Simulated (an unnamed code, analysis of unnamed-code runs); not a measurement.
# LiF (Fm-3m): V_F (F centre), q = 0, part 2 of 2

Wanted: the geometry of V_F (F centre) at charge 0 in LiF (Fm-3m), and the states that it brings. We take a cell of 54 host atoms with 1 F taken out.

unnamed code; plane-wave PAW DFT, PBE; relaxation and single points of a defect supercell.

So far: The structure; Relaxation, PBE.

## Step 3: Levels and charges at this geometry

Level of this step: plane-wave PAW DFT, PBE; single point of a neutral defect supercell on the structure relaxed with PBE (unnamed code).

This run also reports how far each state near the gap is spread, and the spin density at the nuclei.

q0_M1.point/input.yaml

```yaml
crystal:
  checkpoint: "../q0_M1.relax_smeared.run"
  host: checkpoint
basis:
  ecutwfc: 420
  xc_grid: 2
hamiltonian:
  xc: pbe
kpoints:
  mp_grid: { grid: [1, 1, 1] }
magnetization:
  spin_polarized: true
  initial_magnetization: 1
  spin_locking: { lock_magnetization: hard }
scf:
  occupations: { method: fermi_dirac, width: 0.01 }
  max_iter: 80
output:
  forces: true
  eigenvalues: true
  charged_corrections:
    epsilon: 2.05
    static_epsilon: 11.08
    defect_position: [0.5, 0.5, 0.5]
  eigenstates: { localisation: true }
  populations: true
  efg: {}
  band_densities: [{ bands: [v1, v1] }, { bands: [c1, c1] }]
  write_density: true
  write_potential: true
  volumetric_format: npy
  elf: true
checkpoint:
  read: "../q0_M1.relax_smeared.run"
  write: "../q0_M1.point.run"
  compress: false
  write_wavefunctions: false
  write_every: 100000
```

Run with:

```
$ dft run input.yaml --threads 4 --pin off --max-ram 7536MiB --backend cpu --events-out ev --progress --plain --runs-dir out
```

Numbers of over 12 decimals in the logs are rounded to 6 here.

The log of the run:

```text
[...]
crystal.checkpoint: the structure is that of <dir>, a `relax` run, at its step 4: its result, under pbe at a charge of 0 e; 53 atoms read, 0 with a starting moment; crystal.structure_sha256 for this input is
[...]
Crystal: 53 atoms, lattice volume = 454.235 Å³
Basis set: ecut = 420 eV, 8801 PW (Γ), exchange–correlation on 120×120×120 points (8 copies of the dense FFT grid, shifted against one another)
Bands: 185, of which v1, the nominal top of the filled ones, is band 132 counted from 1 (131 counted from 0)
Symmetry: 1 space group operations
[...]
k-points: 1
[...]
Starting moments: Σ|m| = 1 μB on 53 of 53 sites; this step starts from the density that it was given
[...]
SCF iter   1: F=—  HF=-26623.731405 eV  |F-HF|=—  |Δ(HF+E_count)|=         —  Δρ=1.94e-6 (↑1.91e-6 ↓1.94e-6)  dr2=8.40e-8  dr2_m=2.39e-10  M=1.000 μB ∫|m|=1.013 μB  β_m=0.30  ethr=1.01e-10  ⟨swp⟩=3.5  Hψ=884  notcnv=0
[...]
SCF iter   2: F=-26623.731405 eV  HF=-26623.731405 eV  |F-HF|=1.63e-8  |Δ(HF+E_count)|=   1.60e-8  Δρ=1.53e-6 (↑1.51e-6 ↓1.53e-6)  dr2=5.47e-8  dr2_m=1.44e-10  M=1.000 μB ∫|m|=1.013 μB  ethr=3.19e-11  ⟨swp⟩=5.5  Hψ=1450  notcnv=0
SCF 1 converged in 2 iterations: F = -26623.731405 eV  dr2 = 5.47e-8
[...]
SCF converged after 2 iterations
Magnetization: 1.0000 μB (132.0000 up, 131.0000 down)
Absolute magnetization: 1.0137 μB (∫|ρ↑−ρ↓|, with the PAW one-centre terms)
[...]
Per-site moments (μB) at R_I (Å): [(1.5680330706993016e-5, 0.837283), (0.000120668, 0.837813), (0.000630773, 0.834425), [... 50 left out ...]
Free energy (F): -26623.731405 eV
[...]
Internal energy: -26623.731405 eV  (E = F + TS)
E sigma→0 (E₀):  -26623.731405 eV
Fermi energy:    7.111875 (↑ 8.022629, ↓ 4.237998) eV
[...]
--- Forces (eV/Å), atoms counted from 1 ---
  atom   1  Li    -0.00083400     0.00211323     0.00313713
  atom   2  F     -0.00071677    -0.00104606     0.00129034
  [... 21 atoms left out ...]
  atom  24  F      0.00005178    -0.00243864     0.00304053
  [... 3 atoms left out ...]
  atom  28  Li    -0.00222528     0.00177760    -0.00372081
  [... 3 atoms left out ...]
  atom  32  Li    -0.00480996    -0.00298334    -0.00005113
  [... 1 atom left out ...]
  atom  34  Li    -0.00035372     0.00187421     0.00183787
  [... 4 atoms left out ...]
  atom  39  F      0.00531994    -0.00178017     0.00308529
  [... 3 atoms left out ...]
  atom  43  F      0.00333312    -0.00052281    -0.00084437
  atom  44  Li    -0.00009801     0.00113211     0.00079973
  atom  45  F     -0.00067050    -0.00119961    -0.00021476
  atom  46  Li     0.00097569     0.00364087     0.00066815
  [... 3 atoms left out ...]
  atom  50  Li    -0.00144488    -0.00036831     0.00510015
  [... 3 atoms left out ...]
  max |Σ_I F_I| component: 3.62e-5 eV/Å
--- PAW observables at the nuclei: V_zz in 10²¹ V/m², potentials from the cell's mean, atoms counted from 1 ---
  [... 46 lines on atoms farther from the defect left out ...]
  atom  24  F  V_zz =    +0.297786   η = 0.5873   by run symmetry: allowed
            electrostatic potential = -734.775085 V   contact ρ = 3125.951242 e/Å³   contact ρ_s (e/Å³): all electrons +0.272287, valence +0.294664
  [... 6 lines on atoms farther from the defect left out ...]
  atom  28  Li V_zz =    -0.012801   η = 0.0283   by run symmetry: allowed
[...]
atom  32  Li V_zz =    -0.012381   η = 0.0254   by run symmetry: allowed
[...]
atom  34  Li V_zz =    -0.013162   η = 0.1080   by run symmetry: allowed
[...]
atom  39  F  V_zz =    +0.296080   η = 0.6184   by run symmetry: allowed
[...]
atom  43  F  V_zz =    +0.296511   η = 0.5932   by run symmetry: allowed
[...]
atom  44  Li V_zz =    -0.012082   η = 0.0132   by run symmetry: allowed
[...]
atom  45  F  V_zz =    +0.298166   η = 0.5898   by run symmetry: allowed
[...]
atom  46  Li V_zz =    -0.012508   η = 0.0699   by run symmetry: allowed
[...]
atom  50  Li V_zz =    -0.012033   η = 0.0260   by run symmetry: allowed
[...]
--- Band table (eV) ---
[...]
--- Löwdin populations: 53 sites ---
  site symbol       q [e]    m [muB]
     0     Li      2.2248     0.0021
     1      F      7.7211     0.0002
  [... 21 atoms left out ...]
    23      F      7.7227     0.0090
  [... 3 atoms left out ...]
    27     Li      2.3046     0.1058
  [... 3 atoms left out ...]
    31     Li      2.3045     0.1056
  [... 1 atom left out ...]
    33     Li      2.3043     0.1054
  [... 4 atoms left out ...]
    38      F      7.7227     0.0090
  [... 3 atoms left out ...]
    42      F      7.7227     0.0090
    43     Li      2.3044     0.1055
    44      F      7.7227     0.0090
    45     Li      2.3046     0.1058
  [... 3 atoms left out ...]
    49     Li      2.3046     0.1057
  [... 3 atoms left out ...]
  spilling = 0.006247 (of n_electrons = 263.000000)
--- Band densities, each state counted as filled ---
  window                                       electrons  max residual (eV)  cut levels
  bands: [v1, v1]                    1.000000 + 1.000000             6.0e-5           0
  bands: [c1, c1]                    1.000000 + 1.000000             3.7e-5           0
```

The job ended after 6.4 s (4 threads of AMD EPYC 9R14 (Zen 4), shared host; peak memory 0.84 GiB; 22 s of CPU time).

States next to the filling edge at the first k-point, on the run's own zero (eigenstates.tsv). The participation number counts the atoms that a state is spread over, of 53; bands count from 0.

| spin | band | energy (eV) | occupation | participation | largest share on | share |
| --- | --- | --- | --- | --- | --- | --- |
| down | 125 | 0.454 | 1.00 | 18.0 | F45 | 0.09 |
| down | 126 | 0.454 | 1.00 | 18.7 | F33 | 0.08 |
| down | 127 | 0.454 | 1.00 | 18.4 | F47 | 0.09 |
| down | 128 | 0.575 | 1.00 | 26.8 | F53 | 0.05 |
| down | 129 | 0.575 | 1.00 | 26.8 | F18 | 0.05 |
| down | 130 | 0.575 | 1.00 | 26.6 | F35 | 0.05 |
| down | 131 | 7.890 | 0.00 | 12.2 | Li28 | 0.11 |
| down | 132 | 9.809 | 0.00 | 47.2 | Li1 | 0.04 |
| down | 133 | 10.939 | 0.00 | 38.4 | Li46 | 0.05 |
| down | 134 | 10.940 | 0.00 | 38.9 | Li44 | 0.05 |
| down | 135 | 10.940 | 0.00 | 40.5 | F33 | 0.04 |
| up | 126 | 0.450 | 1.00 | 14.5 | F4 | 0.13 |
| up | 127 | 0.450 | 1.00 | 14.5 | F47 | 0.12 |
| up | 128 | 0.571 | 1.00 | 26.5 | F53 | 0.05 |
| up | 129 | 0.571 | 1.00 | 26.6 | F18 | 0.05 |
| up | 130 | 0.571 | 1.00 | 26.4 | F35 | 0.05 |
| up | 131 | 6.333 | 1.00 | 9.8 | Li28 | 0.13 |
| up | 132 | 9.712 | 0.00 | 48.9 | Li1 | 0.03 |
| up | 133 | 10.770 | 0.00 | 28.6 | Li34 | 0.09 |
| up | 134 | 10.770 | 0.00 | 30.7 | Li46 | 0.07 |
| up | 135 | 10.771 | 0.00 | 30.7 | Li28 | 0.07 |
| up | 136 | 11.094 | 0.00 | 33.4 | F4 | 0.04 |

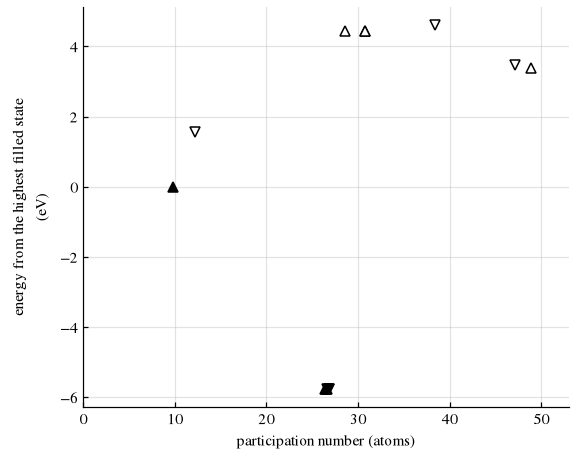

States next to the filling edge at the first k-point: energy against spread. Filled marks are occupied, open marks empty; triangles up and down are the spins.

Under PBE at the zone centre alone, the highest filled state is spin up, spread over 10 of 53 atoms, and the lowest empty one, 1.56 eV above it, is spin down, spread over 12 of 53 atoms.

Löwdin populations of the atoms near the centre, and their excess over far atoms of the same element, which can also hold differences between inequivalent host sites (the log counts sites from 0):

```csv
atom,distance from the centre (Å),electrons,excess
Li46,2.08,2.305,0.079
Li44,2.08,2.304,0.079
Li50,2.08,2.305,0.079
Li28,2.09,2.305,0.079
Li32,2.09,2.304,0.079
Li34,2.09,2.304,0.078
F45,2.88,7.723,0.001
F39,2.88,7.723,0.001
```

The atoms' spheres hold 0.18 of the 1 μB, none over 0.02 μB.

Isotropic hyperfine couplings from the contact spin densities (Fermi contact term with core polarisation, no dipolar part), the largest:

```
atom  isotope  distance from the centre (Å)  contact spin density (e/Å³)  A (MHz)
 F29      19F                          2.88                        0.273    170.0
 F26      19F                          2.88                        0.273    169.9
 F22      19F                          2.88                        0.273    169.9
 F16      19F                          2.89                        0.273    169.9
 F45      19F                          2.88                        0.272    169.9
 F31      19F                          2.89                        0.272    169.8
 F24      19F                          2.88                        0.272    169.8
 F12      19F                          2.89                        0.272    169.8
 F43      19F                          2.88                        0.272    169.7
 F39      19F                          2.88                        0.272    169.6
```

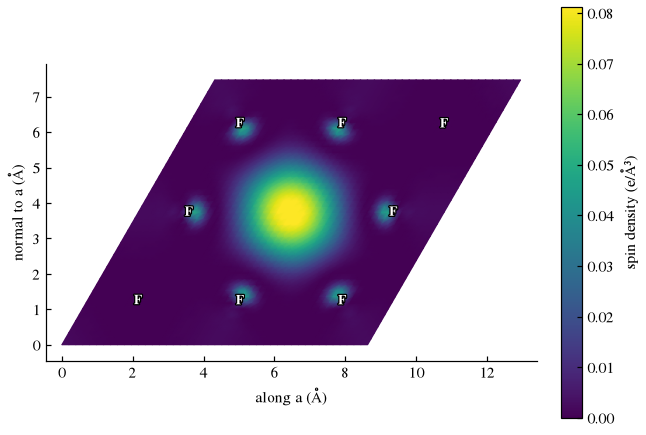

Spin density in the ac plane at fractional y = 0.500, through the centre, with atoms of F within 0.45 Å of it.

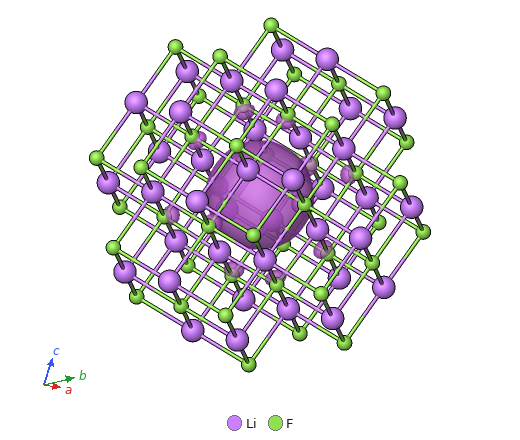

Surface of spin density = 0.018 e/Å³, which holds about 70 % of the integral of its size. Atoms within 5.5 Å of the centre are drawn.

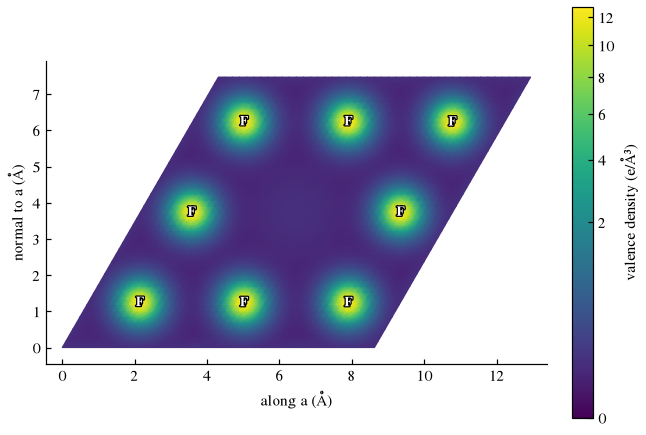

Valence density in the ac plane at fractional y = 0.500, through the centre, with atoms of F within 0.45 Å of it. It is the smooth field of the valence electrons, not physical close to the nuclei. The colour scale is stretched toward low values.

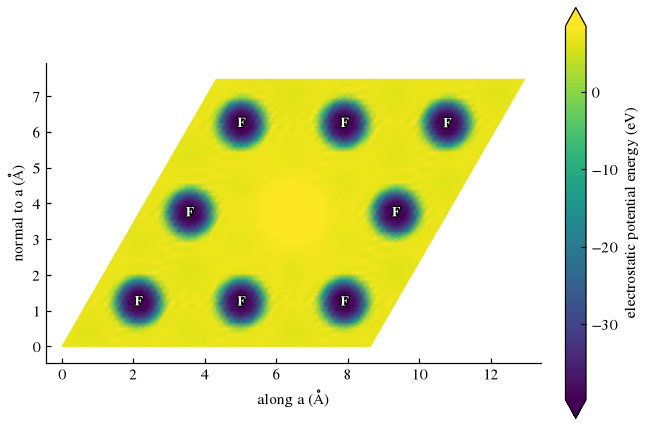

Electrostatic potential energy in the ac plane at fractional y = 0.500, through the centre, with atoms of F within 0.45 Å of it. With pseudopotentials it is smooth inside the atoms' cores, unlike the true potential.

From the caveats of place-levels on the PBE run of this state at the zone centre alone, each cut to its opening words:

- charge 0 (1 μB): its only k-point is the zone centre, where a defect's energies can be off by tenths of an eV or more
- charge 0 (1 μB): flagged: stability check not made

## Step 4: Outcome

```
charge                                                                 : 0
total moment                                                           : 1.00 μB, locked in the input
energy gained in the first finished relaxation of this state as set up : 0.32 eV, from the randomly displaced start
largest displacement from the ideal sites                              : 0.05 Å
atoms nearest to the centre                                            : Li 2.08, Li 2.08, Li 2.08, Li 2.09, Li 2.09, Li 2.09 Å
highest filled state at the first k-point                              : spin up, spread over 10 of 53 atoms
lowest empty state at the first k-point                                : 1.56 eV above it, spin down, spread over 12 of 53 atoms
largest contact hyperfine coupling                                     : 170 MHz (19F, F29)
```

At charge 0 the cell relaxes by 0.32 eV from its start (a figure that depends in part on that start) in its first finished relaxation; after the last one (PBE) atoms stand up to 0.05 Å from the ideal sites; at the first k-point the highest filled state is spread over 10 of 53 atoms and the lowest empty one lies 1.56 eV above it. place-levels (PBE) holds charge 0 at 1 μB. The energy fell by 0.321 eV from the randomly displaced start; against the sites as typed, Li34 ends farthest off, by 0.05 Å, once the mean shift is taken out. Limits: sampling at the zone centre alone can move energies of charged and open-shell states by tenths of an eV or more in cells of this size; the images are only 8.6 Å apart; PBE makes the gap too small and tends to spread out bound carriers.

[Logs are printed without paths, hosts, clocks, repeated set-up lines and the standing remarks that a program may print on its own settings, such as how far it seeks lower states.]

[Hosts, paths, dates, database ids (printed as entryN), source tags and the programs' standing remarks are cut or masked in the printed files.]

[A defect's name tells the site on which it was built; relaxed atoms can leave that site.]

[For some hosts the program warned that the k-mesh of the response run may be too coarse for force constants and the static dielectric constant; such warnings are not shown here.]
